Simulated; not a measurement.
# AlAs: vibrational heat capacity

AlAs in the cubic space group F4̄3m, with a = 5.623 Å. The phonons behind the curve were computed with LDA from force constants that density-functional perturbation theory gave on 4 × 4 × 4 wavevectors (a plane-wave cutoff of 1088 eV and 12 × 12 × 12 k-points).

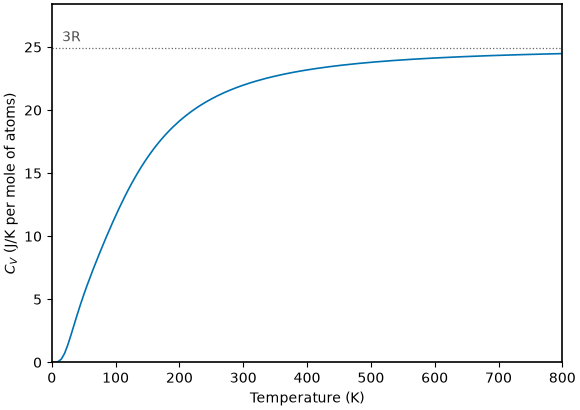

At 300 K the heat capacity is 22.0 J/K per mole of atoms, 88 % of the classical 3R = 24.9. It passes half of the classical value at 108 K. The highest phonon frequency is 395 cm⁻¹, which corresponds to 568 K: far below that temperature the stiffest modes are hardly excited. All of this is harmonic, at constant volume.

Cost of the run (DFPT phonons, LDA, AlAs, 2 atoms, k-mesh 12×12×12, cutoff 1088.5 eV, q-mesh 4×4×4): 6.4 min of wall time on 8 threads of Intel Xeon at 2.70GHz, shared host.
